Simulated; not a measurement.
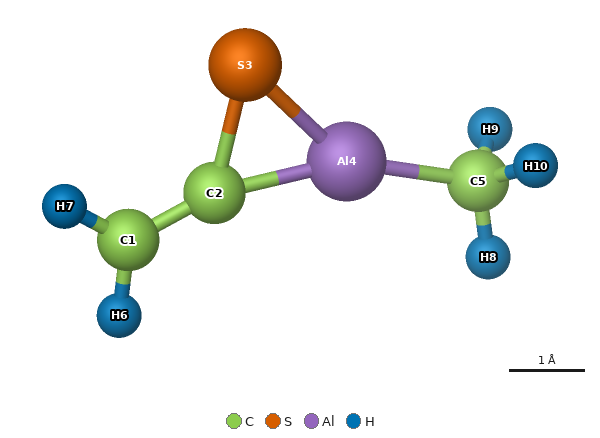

Figure 1. The starting structure (ball-and-stick view, seen at an oblique angle; atoms are numbered from 1 in the order of the input). Sticks mark near contacts. Bond lengths as drawn: Al–C 1.88 to 1.93 Å, Al–S 2.14 Å, C–C 1.32 Å, C–H 1.09 Å and C–S 1.85 Å.

## Molecular dynamics of C3H5AlS (part 1 of 2)

The run: molecular dynamics of C3H5AlS, SMILES C=[C]1[S][Al]1[CH3]. Method and program: UKS BLYP-d3bj/6-31G*.

The geometry comes from this level: PBE0-D4/def2-TZVP. Figures and captions count atoms from 1; the log counts them from 0 in places.

## The input
```yaml
crystal:
  periodic: [false, false, false]
  atoms:
    - {symbol: C, position_ang: [-0.681337, -1.300946, -2.154486]}
    - {symbol: C, position_ang: [-0.232617, -0.961934, -0.955485]}
    - {symbol: S, position_ang: [0.491034, -2.094724, 0.314025]}
    - {symbol: Al, position_ang: [0.249294, 0.016123, 0.573729]}
    - {symbol: C, position_ang: [0.468414, 1.560850, 1.714041]}
    - {symbol: H, position_ang: [-1.086094, -0.541547, -2.816034]}
    - {symbol: H, position_ang: [-0.666872, -2.323130, -2.523433]}
    - {symbol: H, position_ang: [0.199361, 2.483777, 1.196688]}
    - {symbol: H, position_ang: [-0.162602, 1.468236, 2.601915]}
    - {symbol: H, position_ang: [1.504519, 1.642194, 2.051941]}
basis:
  gaussian: {orbitals: "6-31G*"}
magnetization: {spin_polarized: true, initial_magnetization: 0}
hamiltonian: {xc: {name: BLYP}, dispersion: d3bj}
md: {timestep: 0.5 fs, n_steps: 20, ensemble: nvt_nose_hoover, temperature: 1500, initial_velocities: maxwell_boltzmann, seed: 482}
```

Machine: 4 threads of Arm Neoverse V2, 23 GiB of memory available, shared host.

Run as:
```bash
dft run in.yaml --threads 4 --pin off --events-out ev --progress --plain --max-ram 10444MiB
```

## The program's output
```
Functional definition: BLYP
  name "BLYP"
  cite "Becke, Phys. Rev. A 38, 3098 (1988) doi:10.1103/PhysRevA.38.3098"
  cite "Lee, Yang & Parr, Phys. Rev. B 37, 785 (1988) doi:10.1103/PhysRevB.37.785"
  parameter beta = 0.0042
  parameter a = 0.04918
  parameter b = 0.132
  parameter c = 0.2533
  parameter d = 0.349
  exchange = b88_x(beta = beta)
  correlation = lyp_c(a = a, b = b, c = c, d = d)
1127 factors; their error is unknown
mean field evaluation 1: about -20605.7115 eV, gradient 5.6e1 eV
mean field evaluation 2: about -20539.5962 eV, gradient 1.0e2 eV
mean field evaluation 4: about -20621.2615 eV, gradient 8.3e0 eV
mean field evaluation 8: about -20621.7326 eV, gradient 3.6e-1 eV
mean field evaluation 16: about -20621.6704 eV, gradient 1.2e-4 eV
mean field -20621.67039119 eV, -757.8324090062 hartree, gradient 1.2e-5 eV, S^2 0.000000; 0 other end points of the search recorded, 0 dependent functions left out
the calculation of the forces begins
reference -20621.67073926 eV, -757.8324217974 hartree; 26, 26 occupied and 67, 67 virtual orbitals, 1127 factors
md step     0: t =     0.00 fs  T =  1500.0 K  F+E_penalty+E_count = -20622.16099559 eV  E_kin = 1.551120 eV  conserved = -20620.60987561 eV  (34 SCF iters)
these checks for a lower state are left out or cut short: starts, cluster_reference, orbital_swaps, neighbouring_geometries, increment
1127 factors; their error is unknown
mean field -20621.58775518 eV, -757.8293721885 hartree, gradient 1.5e-5 eV, S^2 0.000000; 0 other end points of the search recorded, 0 dependent functions left out
[... from here on the field's lines of each further geometry are left out, up to the last ...]
md step     1: t =     0.50 fs  T =  1421.3 K  F+E_penalty+E_count = -20622.07914564 eV  E_kin = 1.469713 eV  conserved = -20620.60943316 eV  (34 SCF iters, 3 dispersion substeps)
md step     2: t =     1.00 fs  T =  1238.9 K  F+E_penalty+E_count = -20621.88668936 eV  E_kin = 1.281108 eV  conserved = -20620.60558665 eV  (33 SCF iters, 3 dispersion substeps)
md step     3: t =     1.50 fs  T =  1014.3 K  F+E_penalty+E_count = -20621.64815467 eV  E_kin = 1.048843 eV  conserved = -20620.59933023 eV  (34 SCF iters, 3 dispersion substeps)
md step     4: t =     2.00 fs  T =   837.1 K  F+E_penalty+E_count = -20621.46034437 eV  E_kin = 0.865623 eV  conserved = -20620.59476707 eV  (34 SCF iters, 3 dispersion substeps)
md step     5: t =     2.50 fs  T =   769.9 K  F+E_penalty+E_count = -20621.39164177 eV  E_kin = 0.796126 eV  conserved = -20620.59560270 eV  (33 SCF iters, 3 dispersion substeps)
md step     6: t =     3.00 fs  T =   803.1 K  F+E_penalty+E_count = -20621.43061268 eV  E_kin = 0.830453 eV  conserved = -20620.60030614 eV  (33 SCF iters, 3 dispersion substeps)
md step     7: t =     3.50 fs  T =   872.7 K  F+E_penalty+E_count = -20621.50657501 eV  E_kin = 0.902483 eV  conserved = -20620.60432324 eV  (34 SCF iters, 3 dispersion substeps)
md step     8: t =     4.00 fs  T =   917.4 K  F+E_penalty+E_count = -20621.55380175 eV  E_kin = 0.948697 eV  conserved = -20620.60544471 eV  (34 SCF iters, 3 dispersion substeps)
md step     9: t =     4.50 fs  T =   912.0 K  F+E_penalty+E_count = -20621.54706365 eV  E_kin = 0.943067 eV  conserved = -20620.60446770 eV  (33 SCF iters, 3 dispersion substeps)
md step    10: t =     5.00 fs  T =   862.4 K  F+E_penalty+E_count = -20621.49409538 eV  E_kin = 0.891772 eV  conserved = -20620.60293810 eV  (34 SCF iters, 3 dispersion substeps)
md step    11: t =     5.50 fs  T =   786.3 K  F+E_penalty+E_count = -20621.41407266 eV  E_kin = 0.813062 eV  conserved = -20620.60177759 eV  (34 SCF iters, 3 dispersion substeps)
md step    12: t =     6.00 fs  T =   699.3 K  F+E_penalty+E_count = -20621.32333631 eV  E_kin = 0.723115 eV  conserved = -20620.60114358 eV  (34 SCF iters, 3 dispersion substeps)
md step    13: t =     6.50 fs  T =   611.7 K  F+E_penalty+E_count = -20621.23213687 eV  E_kin = 0.632503 eV  conserved = -20620.60071114 eV  (34 SCF iters, 3 dispersion substeps)
md step    14: t =     7.00 fs  T =   531.9 K  F+E_penalty+E_count = -20621.14877940 eV  E_kin = 0.550003 eV  conserved = -20620.60000694 eV  (34 SCF iters, 3 dispersion substeps)
md step    15: t =     7.50 fs  T =   472.4 K  F+E_penalty+E_count = -20621.08595352 eV  E_kin = 0.488524 eV  conserved = -20620.59881116 eV  (35 SCF iters, 3 dispersion substeps)
md step    16: t =     8.00 fs  T =   451.8 K  F+E_penalty+E_count = -20621.06316245 eV  E_kin = 0.467182 eV  conserved = -20620.59751763 eV  (36 SCF iters, 3 dispersion substeps)
md step    17: t =     8.50 fs  T =   488.3 K  F+E_penalty+E_count = -20621.10025433 eV  E_kin = 0.504908 eV  conserved = -20620.59705885 eV  (35 SCF iters, 3 dispersion substeps)
md step    18: t =     9.00 fs  T =   587.4 K  F+E_penalty+E_count = -20621.20368719 eV  E_kin = 0.607448 eV  conserved = -20620.59817114 eV  (35 SCF iters, 3 dispersion substeps)
md step    19: t =     9.50 fs  T =   732.7 K  F+E_penalty+E_count = -20621.35608980 eV  E_kin = 0.757632 eV  conserved = -20620.60067992 eV  (35 SCF iters, 3 dispersion substeps)
the calculation of the forces begins
reference -20621.02604444 eV, -757.8087296996 hartree; 26, 26 occupied and 67, 67 virtual orbitals, 1127 factors
1127 factors; their error is unknown
mean field evaluation 192: about -20621.0255 eV, gradient 2.0e-1 eV
mean field -20621.02569382 eV, -757.8087168146 hartree, gradient 1.7e-5 eV, S^2 0.000000; 1 other end points of the search recorded, 0 dependent functions left out
the calculation of the forces begins
reference -20621.02604444 eV, -757.8087296996 hartree; 26, 26 occupied and 67, 67 virtual orbitals, 1127 factors
md step    20: t =    10.00 fs  T =   887.7 K  F+E_penalty+E_count = -20621.51901161 eV  E_kin = 0.917935 eV  conserved = -20620.60367710 eV  (34 SCF iters, 3 dispersion substeps)
```

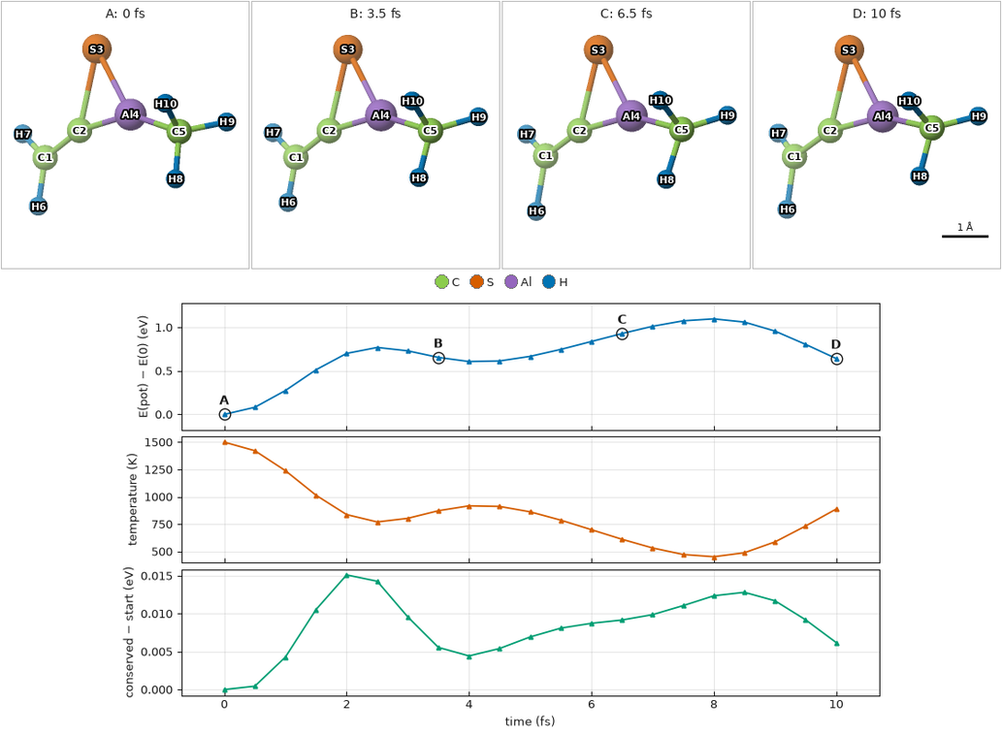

Figure 2. Frames of the molecular dynamics (ball-and-stick, seen at a tilt) above the curves, on which the letters mark them. The trajectory kept here has 21 frames over 10 fs. The temperature starts at 1500 K, ranges from 452 to 1500 K and averages 647 K over the second half. The potential energy ends 0.642 eV above its first value. The conserved quantity stays within 0.015 eV. After an unweighted best fit of the last frame on the first, the root-mean-square displacement is 0.12 Å, and H8 has moved furthest (0.21 Å).

```
Total energy: -20621.51936223 eV, -757.8268587942 hartree
Atom 0 at    -0.651279    -1.335120    -2.179476 Å, force    -1.024590     3.181169    -0.418172 eV/Å
Atom 1 at    -0.210961    -0.951676    -0.965448 Å, force    -0.842384    -0.282435    -2.483083 eV/Å
Atom 2 at     0.505149    -2.041747     0.336711 Å, force     0.574158    -2.631278     0.402090 eV/Å
Atom 3 at     0.165093    -0.017291     0.532337 Å, force     0.593831     3.020833     2.515856 eV/Å
Atom 4 at     0.554132     1.548458     1.799195 Å, force    -0.391682    -1.450834    -2.409103 eV/Å
Atom 5 at    -1.138069    -0.557016    -2.923301 Å, force     0.991804    -1.357798     1.416377 eV/Å
Atom 6 at    -0.737659    -2.339468    -2.451523 Å, force     0.061325    -1.876376    -0.695286 eV/Å
Atom 7 at     0.224532     2.280785     1.043983 Å, force     0.016802     0.797193     0.845603 eV/Å
Atom 8 at    -0.024557     1.435017     2.699162 Å, force    -0.347526     0.388817     0.558917 eV/Å
Atom 9 at     1.631377     1.552284     1.931003 Å, force     0.368262     0.210710     0.266801 eV/Å
Dipole moment:    -0.083626     0.553642     0.190123 e Å
```

## Trajectory as extended XYZ (Å, eV, eV/Å), 21 frames, from step=0 to step=20
```
10
Properties=species:S:1:pos:R:3:forces:R:3 step=0 time_fs=0.0 energy=-20622.16100 temperature=1500.0
C    -0.6813   -1.3009   -2.1545   -0.2182  -0.1343  -0.5711
C    -0.2326   -0.9619   -0.9555   -0.0831   0.6474   0.0592
S     0.4910   -2.0947    0.3140    0.4536  -1.1657   0.6174
Al    0.2493    0.0161    0.5737   -0.0646   0.4437   0.0159
C     0.4684    1.5609    1.7140    0.0171   0.0007   0.0394
H    -1.0861   -0.5415   -2.8160   -0.1373   0.2062  -0.2426
H    -0.6669   -2.3231   -2.5234   -0.0137  -0.3123  -0.1572
H     0.1994    2.4838    1.1967   -0.0803   0.2828  -0.1553
H    -0.1626    1.4682    2.6019   -0.1855  -0.0113   0.2787
H     1.5045    1.6422    2.0519    0.3121   0.0428   0.1158
10
Properties=species:S:1:pos:R:3:forces:R:3 step=1 time_fs=0.5 energy=-20622.07915 temperature=1421.3
C    -0.6785   -1.2961   -2.1513    0.2042  -2.3181  -0.3312
C    -0.2327   -0.9637   -0.9595    0.1068   0.7702   0.5359
S     0.4914   -2.0907    0.3148    0.4512  -1.2662   0.5889
Al    0.2449    0.0132    0.5709   -0.0257   0.6031   0.1492
C     0.4725    1.5632    1.7189    0.0565  -0.7519   0.3695
H    -1.0723   -0.5786   -2.7941   -0.7942   1.4763  -1.3080
H    -0.6751   -2.3445   -2.5298    0.0260   0.4598   0.1754
H     0.2048    2.4531    1.1778   -0.2357   0.8192  -0.2899
H    -0.1581    1.4534    2.6160   -0.0285   0.1235   0.0115
H     1.5148    1.6322    2.0455    0.2392   0.0842   0.0987
10
Properties=species:S:1:pos:R:3:forces:R:3 step=2 time_fs=1.0 energy=-20621.88669 temperature=1238.9
C    -0.6757   -1.2917   -2.1482    0.7136  -4.4360   0.1358
C    -0.2329   -0.9654   -0.9635    0.2937   0.8903   1.0063
S     0.4918   -2.0869    0.3156    0.4495  -1.3666   0.5597
Al    0.2405    0.0104    0.5680    0.0131   0.7567   0.2812
C     0.4766    1.5655    1.7239    0.1160  -1.4210   0.6988
H    -1.0604   -0.6121   -2.7752   -1.5462   2.8475  -2.5278
H    -0.6832   -2.3647   -2.5357    0.0768   1.0659   0.4404
H     0.2097    2.4243    1.1583   -0.3749   1.2791  -0.4174
H    -0.1537    1.4388    2.6301    0.1189   0.2608  -0.2505
H     1.5256    1.6224    2.0394    0.1396   0.1234   0.0735
10
Properties=species:S:1:pos:R:3:forces:R:3 step=3 time_fs=1.5 energy=-20621.64815 temperature=1014.3
C    -0.6728   -1.2881   -2.1451    1.1507  -6.1822   0.5597
C    -0.2329   -0.9669   -0.9672    0.4742   1.0101   1.4635
S     0.4922   -2.0831    0.3165    0.4496  -1.4681   0.5323
Al    0.2362    0.0076    0.5652    0.0517   0.9047   0.4118
C     0.4807    1.5674    1.7289    0.1765  -1.9372   0.9552
H    -1.0522   -0.6387   -2.7624   -2.2261   4.0151  -3.6276
H    -0.6911   -2.3824   -2.5406    0.1325   1.5042   0.6375
H     0.2136    2.3986    1.1377   -0.4758   1.5984  -0.4900
H    -0.1490    1.4249    2.6436    0.2439   0.3943  -0.4864
H     1.5368    1.6129    2.0334    0.0229   0.1606   0.0440
10
Properties=species:S:1:pos:R:3:forces:R:3 step=4 time_fs=2.0 energy=-20621.46034 temperature=837.1
C    -0.6695   -1.2859   -2.1418    1.2839  -7.1974   0.5475
C    -0.2329   -0.9681   -0.9707    0.6460   1.1318   1.9034
S     0.4926   -2.0794    0.3174    0.4529  -1.5713   0.5096
Al    0.2318    0.0049    0.5624    0.0898   1.0480   0.5408
C     0.4848    1.5690    1.7342    0.2180  -2.2541   1.0741
H    -1.0493   -0.6558   -2.7583   -2.5974   4.5997  -4.2218
H    -0.6987   -2.3965   -2.5439    0.1887   1.7941   0.7751
H     0.2165    2.3767    1.1160   -0.5205   1.7355  -0.4620
H    -0.1437    1.4120    2.6559    0.3383   0.5178  -0.6806
H     1.5480    1.6038    2.0275   -0.0998   0.1958   0.0140
10
Properties=species:S:1:pos:R:3:forces:R:3 step=5 time_fs=2.5 energy=-20621.39164 temperature=769.9
C    -0.6661   -1.2850   -2.1385    0.9533  -7.2901  -0.1706
C    -0.2327   -0.9692   -0.9738    0.8057   1.2557   2.3172
S     0.4931   -2.0758    0.3183    0.4600  -1.6766   0.4934
Al    0.2274    0.0023    0.5597    0.1275   1.1878   0.6683
C     0.4890    1.5701    1.7397    0.2280  -2.3640   1.0163
H    -1.0526   -0.6618   -2.7643   -2.4941   4.3858  -4.0436
H    -0.7059   -2.4063   -2.5454    0.2423   1.9602   0.8627
H     0.2181    2.3590    1.0932   -0.5025   1.6865  -0.3078
H    -0.1376    1.4002    2.6666    0.3975   0.6262  -0.8226
H     1.5590    1.5952    2.0216   -0.2177   0.2287  -0.0132
```

The run behind this (10 atoms in its input) took 36 s of wall time on 4 threads of Arm Neoverse V2. The machine was shared, and the program was a development build.
